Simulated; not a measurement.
# CH7AlClNSi: inputs that go wrong

3 inputs were typed for CH7AlClNSi. Each is run as it stands; the log then has to tell whether the result can be used.

Computed with an electronic-structure code, Gaussian basis. Level: the settings change from run to run.

### Step 1. The relaxed structure

The geometry comes from an earlier relaxation with PBE0-D4 in a triple-zeta def2 set; it is a stationary point, not always the lowest conformer.

12 atoms, charge 0, spin multiplicity 1.

Atoms are counted from 1 here; the program's logs count them from 0.

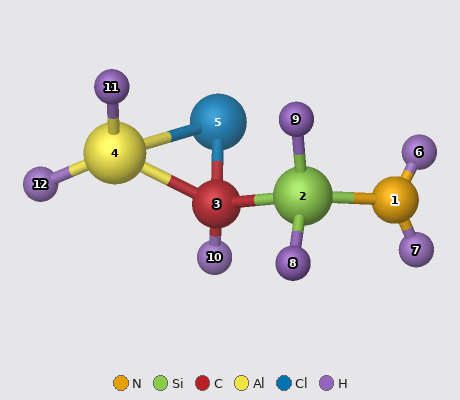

The structure; nitrogen amber, silicon green, carbon red, aluminium yellow, chlorine blue, hydrogen purple; atoms are numbered from 1 in the order of the file.

### Step 2. Input 1

in.yaml reads:

```yaml
crystal:
  periodic: [false, false, false]
  atoms:
    - {symbol: N, position_ang: [-2.586544, 1.326366, 4.491518]}
    - {symbol: Si, position_ang: [-0.387535, -0.826215, 2.317999]}
    - {symbol: C, position_ang: [1.286968, 0.849128, -1.039805]}
    - {symbol: Al, position_ang: [2.180231, -1.394316, -4.636935]}
    - {symbol: Cl, position_ang: [-1.677786, 2.152770, -3.571865]}
    - {symbol: H, position_ang: [-4.707538, 1.671050, 3.957684]}
    - {symbol: H, position_ang: [-1.764415, 3.007475, 5.674972]}
    - {symbol: H, position_ang: [2.201070, -1.787317, 4.079313]}
    - {symbol: H, position_ang: [-2.202547, -3.353454, 1.334842]}
    - {symbol: H, position_ang: [2.647388, 2.784801, -0.642319]}
    - {symbol: H, position_ang: [0.764421, -4.553577, -4.979567]}
    - {symbol: H, position_ang: [4.415691, 0.001848, -6.911038]}
basis:
  gaussian: {orbitals: "6-31G*", final_grid: {core_spheres: 5, valence_spheres: 4, degree: 11}}
magnetization: {spin_polarized: true, initial_magnetization: 0}
hamiltonian: {xc: {name: B3LYP5}}
scf: {lower_state_search: light}
```

The run is started by

```console
dft run in.yaml --threads 4 --pin off --events-out ev --progress --plain --max-ram 10444MiB
```

The log of the run:

```text
Functional definition: B3LYP5
  name "B3LYP5"
  cite "Stephens, Devlin, Chabalowski & Frisch, J. Phys. Chem. 98, 11623 (1994) doi:10.1021/j100096a001"
  cite "Becke, Phys. Rev. A 38, 3098 (1988) doi:10.1103/PhysRevA.38.3098"
  cite "Lee, Yang & Parr, Phys. Rev. B 37, 785 (1988) doi:10.1103/PhysRevB.37.785"
  cite "Vosko, Wilk & Nusair, Can. J. Phys. 58, 1200 (1980) doi:10.1139/p80-159"
  parameter a0 = 0.2
  parameter ax = 0.72
  parameter ac = 0.81
  exchange = (1 - a0 - ax)*slater_x + ax*b88_x + a0*exact_x
  correlation = (1 - ac)*vwn5_c + ac*lyp_c
1014 factors; integrals over basis functions are off by at most 4.9e-4 eV
mean field evaluation 1: about -29548.5907 eV, gradient 6.7e1 eV
mean field evaluation 2: about -28828.2162 eV, gradient 1.5e2 eV
mean field evaluation 4: about -29088.2360 eV, gradient 1.1e2 eV
mean field evaluation 8: about -29589.2966 eV, gradient 3.0e0 eV
mean field evaluation 16: about -29593.9666 eV, gradient 4.3e0 eV
mean field evaluation 32: about -29597.1853 eV, gradient 3.9e-5 eV
mean field evaluation 64: about -29596.3847 eV, gradient 4.8e-4 eV
mean field evaluation 96: about -29593.0349 eV, gradient 9.6e0 eV
mean field evaluation 128: about -29591.7775 eV, gradient 9.5e0 eV
mean field evaluation 160: about -29597.1704 eV, gradient 3.3e-1 eV
mean field evaluation 192: about -29596.0138 eV, gradient 3.1e0 eV
mean field evaluation 224: about -29597.0640 eV, gradient 2.5e0 eV
mean field -29597.18527778 eV, -1087.6764972656 hartree, gradient 4.7e-6 eV, S^2 6.164843; 12 other end points of the search recorded, 0 dependent functions left out
reference -29597.18574706 eV, -1087.6765145113 hartree; 32, 32 occupied and 69, 69 virtual orbitals, 1014 factors
Total energy: -29597.18574706 eV, -1087.6765145113 hartree
```

Wall time 7.5 s (4 threads of AMD EPYC 9R05, shared host).

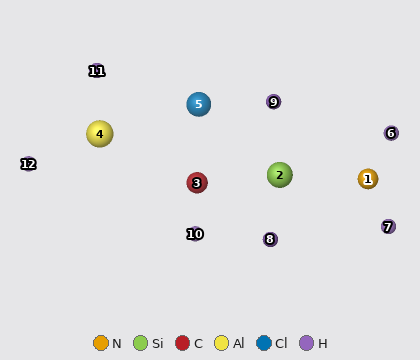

The geometry of this input.

What is wrong: It ended without an error, which proves nothing about the input. The geometry is stretched to more than twice its size. The shortest distance is 2.21 Å (N1–H6), against 1.01 Å in the relaxed molecule. Its energy is no property of the relaxed molecule. Cure: use the relaxed coordinates.

### Step 3. Input 2

in.yaml reads:

```yaml
crystal:
  periodic: [false, false, false]
  atoms:
    - {symbol: N, position_ang: [-1.175702, 0.602894, 2.041599]}
    - {symbol: Si, position_ang: [-0.176152, -0.375552, 1.053636]}
    - {symbol: C, position_ang: [0.584985, 0.385967, -0.472639]}
    - {symbol: Al, position_ang: [0.991014, -0.633780, -2.107698]}
    - {symbol: Cl, position_ang: [-0.762630, 0.978532, -1.623575]}
    - {symbol: H, position_ang: [-2.139790, 0.759568, 1.798947]}
    - {symbol: H, position_ang: [-0.802007, 1.367034, 2.579533]}
    - {symbol: H, position_ang: [1.000487, -0.812417, 1.854233]}
    - {symbol: H, position_ang: [-1.001158, -1.524297, 0.606746]}
    - {symbol: H, position_ang: [1.203358, 1.265819, -0.291963]}
    - {symbol: H, position_ang: [0.347464, -2.069808, -2.263440]}
    - {symbol: H, position_ang: [2.007132, 0.000840, -3.141381]}
basis:
  gaussian: {orbitals: def2-SVP}
total_charge: 1
magnetization: {spin_polarized: true, initial_magnetization: 1}
hamiltonian: {xc: {name: M06-2X}}
output: {forces: true}
```

Launched as before.

The log of the run:

```text
Error: YAML parse error: error: line 20 column 19: hamiltonian.xc: no functional is named "M06-2X"; the names, which are not case-sensitive, are SVWN5, SPW92, PBE, PBE0, PBEsol, revPBE, revPBE0, RPBE, rPW86-PBE, HSE06, wPBEh, LC-wPBE, HISS, HF, BLYP, B3LYP, B3LYP5, BHLYP, CAM-B3LYP, r2SCAN, r2SCANh, r2SCAN0, r2SCAN50, B97, wB97, wB97X, wB97X-V, B97M-V, wB97M-V, B2PLYP, B2GP-PLYP, PBE0-DH, PBE-QIDH
  --> <input>:20:19
   |
18 | total_charge: 1
19 | magnetization: {spin_polarized: true, initial_magnetization: 1}
20 | hamiltonian: {xc: {name: M06-2X}}
   |                   ^ hamiltonian.xc: no functional is named "M06-2X"; the names, which are not case-sensitive, are SVWN5, SPW92, PBE, PBE0, PBEsol, revPBE, revPBE0, RPBE, rPW86-PBE, HSE06, wPBEh, LC-wPBE, HISS, HF, BLYP, B3LYP, B3LYP5, BHLYP, CAM-B3LYP, r2SCAN, r2SCANh, r2SCAN0, r2SCAN50, B97, wB97, wB97X, wB97X-V, B97M-V, wB97M-V, B2PLYP, B2GP-PLYP, PBE0-DH, PBE-QIDH
21 | output: {forces: true}
   |
```

It took 0.05 s on 4 threads of AMD EPYC 9R05, shared host.

What is wrong: Refused before any calculation. The method's name isn't one that the program takes here. It also asks for charge 1 and multiplicity 2, another species or state than the molecule above. Fix: name a functional that the program knows, and set charge and spin to those of the species named.

### Step 4. Input 3

in.yaml reads:

```yaml
crystal:
  periodic: [false, false, false]
  atoms:
    - {symbol: N, position_ang: [-1.200235, 0.312634, 1.959800]}
    - {symbol: Si, position_ang: [-0.228170, -0.254466, 1.031201]}
    - {symbol: C, position_ang: [0.645391, 0.284334, -0.696327]}
    - {symbol: Al, position_ang: [0.767210, -0.578141, -2.052316]}
    - {symbol: Cl, position_ang: [-0.914535, 1.106620, -1.534826]}
    - {symbol: H, position_ang: [-2.280702, 0.961753, 1.866275]}
    - {symbol: H, position_ang: [-0.540450, 1.269663, 2.630508]}
    - {symbol: H, position_ang: [1.297010, -0.830448, 2.147873]}
    - {symbol: H, position_ang: [-0.734378, -1.436349, 0.776650]}
    - {symbol: H, position_ang: [1.317277, 1.419444, -0.110084]}
    - {symbol: H, position_ang: [0.397186, -2.410102, -2.500132]}
    - {symbol: H, position_ang: [1.972148, 0.129434, -3.030135]}
basis:
  gaussian: {orbitals: def2-TZVP}
hamiltonian: {xc: {name: HSE06}}
scf: {lower_state_search: full}
relax: {f_tol: 0.001, max_steps: 3}
```

Launched as before.

The log of the run:

```text
Functional definition: HSE06
  name "HSE06"
  cite "Heyd, Scuseria & Ernzerhof, J. Chem. Phys. 118, 8207 (2003) doi:10.1063/1.1564060"
  cite "Krukau, Vydrov, Izmaylov & Scuseria, J. Chem. Phys. 125, 224106 (2006) doi:10.1063/1.2404663"
  cite "Heyd & Scuseria, J. Chem. Phys. 120, 7274 (2004) doi:10.1063/1.1668634"
  cite "Ernzerhof & Perdew, J. Chem. Phys. 109, 3313 (1998) doi:10.1063/1.476928"
  cite "Perdew, Burke & Ernzerhof, Phys. Rev. Lett. 77, 3865 (1996) doi:10.1103/PhysRevLett.77.3865"
  parent pbe
  parameter a = 0.25
  parameter omega = 0.11/bohr
  # The whole range is PBE's own exchange, as in plane waves. The composition of these papers is wPBEh.
  exchange = pbe_x - a*pbe_x_sr(omega) + a*exact_x_sr(omega)
  correlation = pbe_c
1458 factors; their error is unknown
160 factors; integrals over basis functions are off by at most 1.9e-7 eV
mean field evaluation 1: about -29602.7585 eV, gradient 8.0e1 eV
mean field evaluation 2: about -29569.7476 eV, gradient 1.3e2 eV
mean field evaluation 4: about -29616.7375 eV, gradient 9.7e0 eV
mean field evaluation 8: about -29616.9772 eV, gradient 1.7e-1 eV
mean field evaluation 16: about -29617.0593 eV, gradient 1.7e-4 eV
mean field -29617.05932295 eV, -1088.4068549544 hartree, gradient 2.9e-5 eV, S^2 0.000000; 0 other end points of the search recorded, 0 dependent functions left out
the calculation of the forces begins
reference -29617.05937518 eV, -1088.4068568740 hartree; 32, 32 occupied and 183, 183 virtual orbitals, 1458 factors
relax step   1: F+E_penalty+E_count = -29617.05932295 eV  Δ(F+E_penalty+E_count) = +0.000e0 eV  max|allowed force component| = 1.371e1 eV/Å  Δτ_max = 0.0000 Å  (32 SCF iters, accepted)
these checks for a lower state are left out or cut short: starts, cluster_reference, orbital_swaps, neighbouring_geometries, increment
1458 factors; their error is unknown
160 factors; integrals over basis functions are off by at most 1.9e-7 eV
mean field -29623.94214167 eV, -1088.6597938772 hartree, gradient 1.5e-5 eV, S^2 0.000000; 0 other end points of the search recorded, 0 dependent functions left out
the calculation of the forces begins
reference -29623.94219467 eV, -1088.6597958250 hartree; 32, 32 occupied and 183, 183 virtual orbitals, 1458 factors
relax step   2: F+E_penalty+E_count = -29623.94214167 eV  Δ(F+E_penalty+E_count) = -6.883e0 eV  max|allowed force component| = 7.414e0 eV/Å  Δτ_max = 0.1949 Å  (35 SCF iters, accepted)
these checks for a lower state are left out or cut short: starts, cluster_reference, orbital_swaps, neighbouring_geometries, increment
1458 factors; their error is unknown
160 factors; integrals over basis functions are off by at most 1.9e-7 eV
mean field evaluation 32: about -29625.4280 eV, gradient 1.3e-2 eV
mean field -29625.50950225 eV, -1088.7173933160 hartree, gradient 1.6e-5 eV, S^2 0.000000; 0 other end points of the search recorded, 0 dependent functions left out
the calculation of the forces begins
reference -29625.50955429 eV, -1088.7173952285 hartree; 32, 32 occupied and 183, 183 virtual orbitals, 1458 factors
relax step   3: F+E_penalty+E_count = -29625.50950225 eV  Δ(F+E_penalty+E_count) = -1.567e0 eV  max|allowed force component| = 5.458e0 eV/Å  Δτ_max = 0.1945 Å  (35 SCF iters, accepted)
Error: geometry relaxation did not converge after 3 steps: max|allowed force component| = 5.46e0 eV/Å (threshold 1.0e-3). Raise `relax.max_steps` over both its present limit and 3, loosen `relax.f_tol`, or start from a geometry closer to equilibrium. Where this run's directory can be resumed (`checkpoint.write`), a resume goes on for up to `relax.max_steps` more
```

It took 4.7 s on 4 threads of AMD EPYC 9R05, shared host; peak memory 0.73 GiB.

What is wrong: The run did not converge. The relaxation is allowed too few steps for its threshold. The start was also shaken off the relaxed geometry, so there is far to go. Its coordinates are also moved off the relaxed structure (shortest distance 1.26 Å, against 1.01 Å), and have to be restored too. To mend it, raise relax.max_steps.

### Step 5. How the tries ended

```tsv
input	level	ended	cause	time
1	B3LYP5/6-31G*	converged	the geometry is stretched to more than twice its size	7.5 s
2	M06-2X/def2-SVP	refused	the method's name isn't one that the program takes here	0.05 s
3	HSE06/def2-TZVP	not converged	the relaxation is allowed too few steps for its threshold	4.7 s
```

1 converged, 1 refused, 1 not converged. A refusal costs next to no computing time. The dangerous case is the input that converges on a wrong geometry, charge, spin, basis or grid: often only a look at the input shows it.
